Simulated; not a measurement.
**Run report: ZnSe, geometry relaxation (part 1 of 2)**

ZnSe (F-43m, 2 atoms in the cell), computed with DFT PBE, scalar-relativistic, plane waves, PAW, no spin polarisation.

The structure was made by swapping elements on the sites of another compound; it need not be a known phase. It belongs to a series of runs on one base structure; here: Cd -> Zn, Te -> Se on all its sites, cell and atoms relaxed. Figures and captions count atoms from 1; the log counts them from 0 in places.

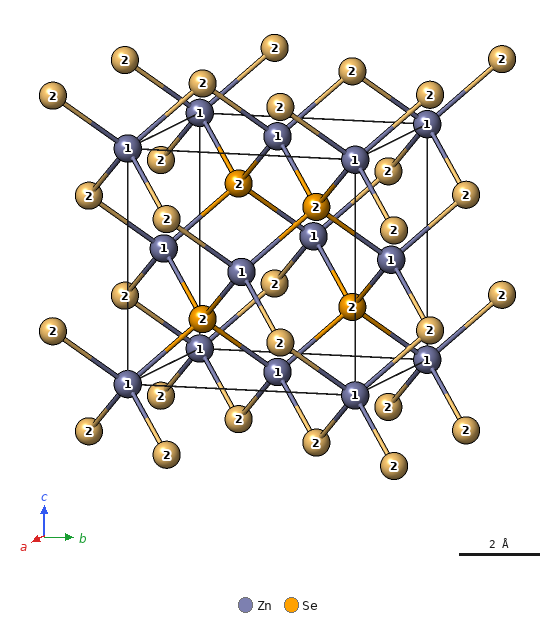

Figure 1. The input geometry (ball-and-stick view of the cell 4 times as large as that of the calculation, set on its symmetry axes, seen slightly off an axis; neighbours outside the cell are drawn fainter; atoms are numbered from 1 in the order of the input). Near neighbours in the crystal (not all of them lie inside the picture): Zn has 4 Se at 2.59 Å; Se has 4 Zn at 2.59 Å.

## The input
```yaml
crystal:
  lattice:
    - [0.0, 2.9865886503, 2.9865886503]
    - [2.9865886503, 0.0, 2.9865886503]
    - [2.9865886503, 2.9865886503, 0.0]
  atoms:
    - { symbol: Zn, position: [0.0, 0.0, 0.0] }
    - { symbol: Se, position: [0.25, 0.25, 0.25] }
basis:
  ecutwfc: 420
kpoints:
  mp_grid: { grid: [8, 8, 8] }
hamiltonian:
  xc: pbe
scf:
  occupations: { method: gaussian, width: 0.02 }
output:
  forces: true
  stress: true
  eigenvalues: true
  write_density: true
  write_potential: true
  elf: true
  volumetric_format: npy
relax:
  adjacent_minimum: "off"
  f_tol: 0.01
  max_steps: 60
  cell: { stress_tol: 0.1 }
```

Hardware: 1 thread of Intel Xeon (Granite Rapids), 32 GiB of memory available, shared host.

Command:
```bash
dft run input.yaml --threads 1 --pin off --max-ram 2560MiB --backend cpu --events-out ev --progress --plain --runs-dir out
```

## Output
```
Engine: dft, x86_64-unknown-linux-gnu
Pseudopotentials: kind: paw
Pseudopotential: Zn, paw, valence charge 12, recommended cutoff 420 eV (normal), Zn.paw
Pseudopotential: Se, paw, valence charge 16, recommended cutoff 420 eV (normal), Se.paw
Functional definition: PBE
  parameter kappa = 0.804
  parameter beta = 0.06672455060314922
  exchange = pbe_x(kappa = kappa, mu = beta*pi^2/3)
  correlation = pbe_c(beta = beta)
Crystal: 2 atoms, lattice volume = 53.279 Å³
Basis set: ecut = 420 eV, 1037 PW (Γ), exchange–correlation on 60×60×60 points (8 copies of the dense FFT grid, shifted against one another)
Bands: 18, of which v1, the nominal top of the filled ones, is band 14 counted from 1 (13 counted from 0)
Symmetry: 24 space group operations
Space group: F-43m (ITA 216), of the structure as read, at distance tolerance 3.8e-5 Å
k-points: 29 of 512 (time reversal used)
Non-local potential: Zn, projectors of the file, l = 0: 2, l = 1: 2, l = 2: 3, l = 3: 1
Non-local potential: Se, projectors of the file, l = 0: 2, l = 1: 2, l = 2: 3, l = 3: 1
PAW form: soft (Blöchl's): semilocal exchange-correlation on the pseudo side does not see the compensation charge
PAW one-centre angular grid: Zn, 590 points (default); XC on 64 Gauss nodes
PAW one-centre angular grid: Se, 590 points (default); XC on 64 Gauss nodes
Initial density: superposition of atomic densities (neutral atoms: chi_scale 0, normalization atom), corrected by the library's trained network
Initial wavefunctions: pseudopotential atomic-orbital guess
Functional: x = pbe(κ = 0.804, μ = 0.2195149727645171), c = pbe(β = 0.06672455060314922)
SCF iter   1: F=—  HF=-8789.422711 eV  |F-HF|=—  |Δ(HF+E_count)|=         —  Δρ=9.76e-4  dr2=9.38e-4  ethr=1.77e-3  ⟨swp⟩=5.9  Hψ=2653  notcnv=0
preconditioner: auto → none  [insulator: Δε(μ)=0.686 eV  Ē_g=11.205 eV  σ=0.020 eV  W_gap=1.00  n_scr=14 (ndim 8)  ℏωp=21.6 eV  f_vac=0.162  D(μ)=0.00/eV (n_scr^D=0)  ε∞_Penn≈4.7]
SCF iter   2: F=—  HF=-8789.422421 eV  |F-HF|=—  |Δ(HF+E_count)|=   2.90e-4  Δρ=4.31e-4  dr2=6.09e-5  ethr=3.35e-6  ⟨swp⟩=2.0  Hψ=1089  notcnv=0
SCF iter   3: F=—  HF=-8789.422474 eV  |F-HF|=—  |Δ(HF+E_count)|=   5.33e-5  Δρ=1.72e-4  dr2=1.46e-5  ethr=2.18e-7  ⟨swp⟩=2.7  Hψ=912  notcnv=0
SCF iter   4: F=—  HF=-8789.422491 eV  |F-HF|=—  |Δ(HF+E_count)|=   1.70e-5  Δρ=9.32e-5  dr2=3.01e-6  ethr=5.22e-8  ⟨swp⟩=2.0  Hψ=763  notcnv=0
SCF iter   5: F=—  HF=-8789.422501 eV  |F-HF|=—  |Δ(HF+E_count)|=   9.37e-6  Δρ=1.69e-5  dr2=1.18e-7  ethr=1.07e-8  ⟨swp⟩=2.0  Hψ=783  notcnv=0
SCF iter   6: F=-8789.422501 eV  HF=-8789.422501 eV  |F-HF|=2.16e-8  |Δ(HF+E_count)|=   5.86e-7  Δρ=3.44e-6  dr2=5.17e-9  ethr=3.57e-10  ⟨swp⟩=8.9  Hψ=3578  notcnv=0
SCF 1 converged in 6 iterations: F = -8789.422501 eV  dr2 = 5.17e-9
  greatest PAW one-centre occupation: 1.000 electrons in one spin orbital (limit 2), on the Se atom at site 1 (counted from 0), in its partial waves of l = 2
relax step   1: F+E_penalty+E_count = -8789.42250114 eV  Δ(F+E_penalty+E_count) = +0.000e0 eV  max|allowed force component| = 1.411e-16 eV/Å  Δτ_max = 0.0000 Å  P = -5.271 GPa  Ω = 53.279 Å³  (6 SCF iters, dr2 threshold 1.00e-7 eV, accepted)
Crystal: 2 atoms, lattice volume = 47.769 Å³
Basis set: ecut = 420 eV, 941 PW (Γ), exchange–correlation on 60×60×60 points (8 copies of the dense FFT grid, shifted against one another)
Initial density: handed on by an earlier stage of this run
Initial wavefunctions: those handed on with the density
iter 1 solved again at ethr=2.65e-5 eV; its pass at ethr=3.10e-3 eV (dr2=7.43e-3 eV) is discarded
SCF iter   1: F=—  HF=-8789.537792 eV  |F-HF|=—  |Δ(HF+E_count)|=         —  Δρ=3.29e-3  dr2=7.39e-3  ethr=2.65e-5  ⟨swp⟩=1.1  Hψ=3136  notcnv=0
preconditioner: auto → none  [insulator: Δε(μ)=1.074 eV  Ē_g=11.749 eV  σ=0.020 eV  W_gap=1.00  n_scr=14 (ndim 8)  ℏωp=22.8 eV  f_vac=0.116  D(μ)=0.00/eV (n_scr^D=0)  ε∞_Penn≈4.8]
SCF iter   2: F=—  HF=-8789.536386 eV  |F-HF|=—  |Δ(HF+E_count)|=   1.41e-3  Δρ=2.42e-3  dr2=1.49e-3  ethr=2.64e-5  ⟨swp⟩=2.3  Hψ=881  notcnv=0
SCF iter   3: F=—  HF=-8789.536252 eV  |F-HF|=—  |Δ(HF+E_count)|=   1.34e-4  Δρ=7.98e-4  dr2=3.46e-4  ethr=5.32e-6  ⟨swp⟩=2.0  Hψ=870  notcnv=0
SCF iter   4: F=—  HF=-8789.536213 eV  |F-HF|=—  |Δ(HF+E_count)|=   3.91e-5  Δρ=3.20e-4  dr2=2.42e-5  ethr=1.23e-6  ⟨swp⟩=2.0  Hψ=1096  notcnv=0
SCF iter   5: F=—  HF=-8789.536218 eV  |F-HF|=—  |Δ(HF+E_count)|=   5.47e-6  Δρ=4.69e-5  dr2=1.41e-6  ethr=8.66e-8  ⟨swp⟩=2.3  Hψ=877  notcnv=0
SCF iter   6: F=-8789.536218 eV  HF=-8789.536218 eV  |F-HF|=2.28e-8  |Δ(HF+E_count)|=   1.04e-7  Δρ=1.28e-5  dr2=4.17e-8  ethr=7.14e-10  ⟨swp⟩=9.7  Hψ=4383  notcnv=0
SCF 2 converged in 6 iterations: F = -8789.536218 eV  dr2 = 4.17e-8
relax step   2: F+E_penalty+E_count = -8789.53621802 eV  Δ(F+E_penalty+E_count) = -1.137e-1 eV  max|allowed force component| = 7.055e-17 eV/Å  Δτ_max = 0.0000 Å  P = -0.761 GPa  Ω = 47.769 Å³  energy of the carried Pulay correction = +1.546e-3 eV  (6 SCF iters, dr2 threshold 2.00e-7 eV, accepted)
Crystal: 2 atoms, lattice volume = 46.950 Å³
iter 1 solved again at ethr=7.01e-7 eV; its pass at ethr=3.10e-3 eV (dr2=1.96e-4 eV) is discarded
SCF iter   1: F=—  HF=-8789.537969 eV  |F-HF|=—  |Δ(HF+E_count)|=         —  Δρ=5.29e-4  dr2=1.77e-4  ethr=7.01e-7  ⟨swp⟩=2.2  Hψ=3091  notcnv=0
preconditioner: auto → none  [insulator: Δε(μ)=1.162 eV  Ē_g=11.773 eV  σ=0.020 eV  W_gap=1.00  n_scr=14 (ndim 8)  ℏωp=23.0 eV  f_vac=0.126  D(μ)=0.00/eV (n_scr^D=0)  ε∞_Penn≈4.8]
SCF iter   2: F=—  HF=-8789.537943 eV  |F-HF|=—  |Δ(HF+E_count)|=   2.67e-5  Δρ=3.84e-4  dr2=3.87e-5  ethr=6.31e-7  ⟨swp⟩=2.0  Hψ=754  notcnv=0
SCF iter   3: F=—  HF=-8789.537944 eV  |F-HF|=—  |Δ(HF+E_count)|=   1.44e-6  Δρ=1.26e-4  dr2=8.76e-6  ethr=1.38e-7  ⟨swp⟩=2.0  Hψ=754  notcnv=0
SCF iter   4: F=—  HF=-8789.537943 eV  |F-HF|=—  |Δ(HF+E_count)|=   1.49e-6  Δρ=4.90e-5  dr2=5.73e-7  ethr=3.13e-8  ⟨swp⟩=2.0  Hψ=759  notcnv=0
SCF iter   5: F=-8789.537943 eV  HF=-8789.537943 eV  |F-HF|=7.66e-9  |Δ(HF+E_count)|=   1.33e-7  Δρ=6.76e-6  dr2=2.68e-8  ethr=7.14e-10  ⟨swp⟩=9.0  Hψ=3848  notcnv=0
SCF 3 converged in 5 iterations: F = -8789.537943 eV  dr2 = 2.68e-8
  Residual-converged pass: ⟨swp⟩=1.0  Hψ=638  notcnv=0  max |occ|·‖R‖ = 7.0e-9 eV (tolerance 1.0e-8 eV)  dr2=2.68e-8  dr2_onsite=1.76e-8  max |Δocc| = 0.0e0
relax step   3: F+E_penalty+E_count = -8789.53794272 eV  Δ(F+E_penalty+E_count) = -1.725e-3 eV  max|allowed force component| = 5.956e-17 eV/Å  Δτ_max = 0.0000 Å  P = +0.198 GPa  Ω = 46.950 Å³  energy of the carried Pulay correction = +1.790e-3 eV  (5 SCF iters, dr2 threshold 2.00e-7 eV, accepted)
Crystal: 2 atoms, lattice volume = 47.117 Å³
iter 1 solved again at ethr=3.31e-8 eV; its pass at ethr=3.10e-3 eV (dr2=9.27e-6 eV) is discarded
SCF iter   1: F=—  HF=-8789.537997 eV  |F-HF|=—  |Δ(HF+E_count)|=         —  Δρ=1.11e-4  dr2=7.81e-6  ethr=3.31e-8  ⟨swp⟩=2.1  Hψ=2927  notcnv=0
preconditioner: auto → none  [insulator: Δε(μ)=1.153 eV  Ē_g=11.745 eV  σ=0.020 eV  W_gap=1.00  n_scr=14 (ndim 8)  ℏωp=23.0 eV  f_vac=0.128  D(μ)=0.00/eV (n_scr^D=0)  ε∞_Penn≈4.8]
SCF iter   2: F=—  HF=-8789.537993 eV  |F-HF|=—  |Δ(HF+E_count)|=   4.07e-6  Δρ=7.71e-5  dr2=1.59e-6  ethr=2.79e-8  ⟨swp⟩=2.0  Hψ=749  notcnv=0
SCF iter   3: F=—  HF=-8789.537993 eV  |F-HF|=—  |Δ(HF+E_count)|=   3.62e-8  Δρ=2.60e-5  dr2=3.68e-7  ethr=5.67e-9  ⟨swp⟩=2.0  Hψ=754  notcnv=0
SCF iter   4: F=-8789.537993 eV  HF=-8789.537993 eV  |F-HF|=5.34e-9  |Δ(HF+E_count)|=   8.33e-8  Δρ=1.04e-5  dr2=2.56e-8  ethr=3.49e-10  ⟨swp⟩=9.4  Hψ=4002  notcnv=0
SCF 4 converged in 4 iterations: F = -8789.537993 eV  dr2 = 2.56e-8
  Residual-converged pass: ⟨swp⟩=1.0  Hψ=638  notcnv=0  max |occ|·‖R‖ = 7.0e-9 eV (tolerance 1.0e-8 eV)  dr2=2.56e-8  dr2_onsite=1.28e-8  max |Δocc| = 0.0e0
relax step   4: F+E_penalty+E_count = -8789.53799256 eV  Δ(F+E_penalty+E_count) = -4.984e-5 eV  max|allowed force component| = 3.990e-17 eV/Å  Δτ_max = 0.0000 Å  P = -0.005 GPa  Ω = 47.117 Å³  energy of the carried Pulay correction = +1.740e-3 eV  (4 SCF iters, dr2 threshold 9.78e-8 eV, accepted)
Initial wavefunctions: pseudopotential atomic-orbital guess (no wavefunctions were taken with the density)
iter 1 solved again at ethr=6.67e-8 eV; its pass at ethr=3.10e-3 eV (dr2=1.87e-5 eV) is discarded
SCF iter   1: F=—  HF=-8789.536353 eV  |F-HF|=—  |Δ(HF+E_count)|=         —  Δρ=1.54e-4  dr2=3.15e-6  ethr=6.67e-8  ⟨swp⟩=2.7  Hψ=3861  notcnv=0
preconditioner: auto → none  [insulator: Δε(μ)=1.152 eV  Ē_g=11.747 eV  σ=0.020 eV  W_gap=1.00  n_scr=14 (ndim 8)  ℏωp=23.0 eV  f_vac=0.129  D(μ)=0.00/eV (n_scr^D=0)  ε∞_Penn≈4.8]
SCF iter   2: F=—  HF=-8789.536350 eV  |F-HF|=—  |Δ(HF+E_count)|=   3.71e-6  Δρ=2.16e-4  dr2=1.04e-5  ethr=1.12e-8  ⟨swp⟩=2.9  Hψ=1026  notcnv=0
SCF iter   3: F=—  HF=-8789.536351 eV  |F-HF|=—  |Δ(HF+E_count)|=   1.89e-6  Δρ=4.84e-5  dr2=9.93e-7  ethr=1.12e-8  ⟨swp⟩=2.0  Hψ=755  notcnv=0
SCF iter   4: F=—  HF=-8789.536349 eV  |F-HF|=—  |Δ(HF+E_count)|=   1.99e-6  Δρ=1.10e-5  dr2=3.67e-8  ethr=3.55e-9  ⟨swp⟩=2.0  Hψ=754  notcnv=0
SCF iter   5: F=—  HF=-8789.536349 eV  |F-HF|=—  |Δ(HF+E_count)|=  7.86e-10  Δρ=3.53e-6  dr2=2.14e-9  ethr=1.31e-10  ⟨swp⟩=2.9  Hψ=913  notcnv=0
SCF iter   6: F=-8789.536349 eV  HF=-8789.536349 eV  |F-HF|=4.73e-11  |Δ(HF+E_count)|=   2.92e-9  Δρ=3.33e-7  dr2=1.80e-11  ethr=1.00e-12  ⟨swp⟩=4.2  Hψ=2653  notcnv=0
SCF 5 converged in 6 iterations: F = -8789.536349 eV  dr2 = 1.80e-11
relax step   5: F+E_penalty+E_count = -8789.53634946 eV  Δ(F+E_penalty+E_count) = +1.643e-3 eV  max|allowed force component| = 6.534e-17 eV/Å  Δτ_max = 0.0000 Å  P = -0.016 GPa  Ω = 47.117 Å³  stress off target by 1.59e-2 GPa  SCF on the basis re-selected at this cell (its energy is not comparable with the rows above)  (6 SCF iters)
```

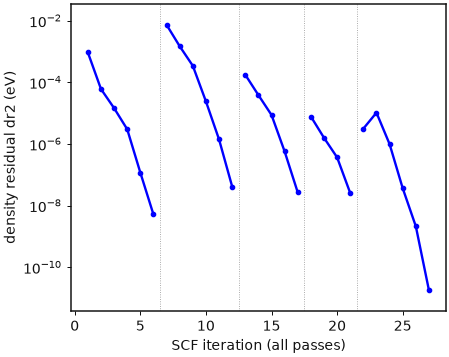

Figure 2. Convergence of the self-consistent field: density residual dr2 against the SCF iteration. The dotted lines part the SCF passes of the relaxation: geometry steps, rejected trials and re-solves on a re-selected basis. The 5 passes take 4 to 6 iterations each, 27 in all.

Timing: the PBE cell relaxation behind this (2 atoms in its input) took 14 s (wall time) on one thread of Intel Xeon 6975P-C (Granite Rapids). The machine was shared, and the program was a development build.
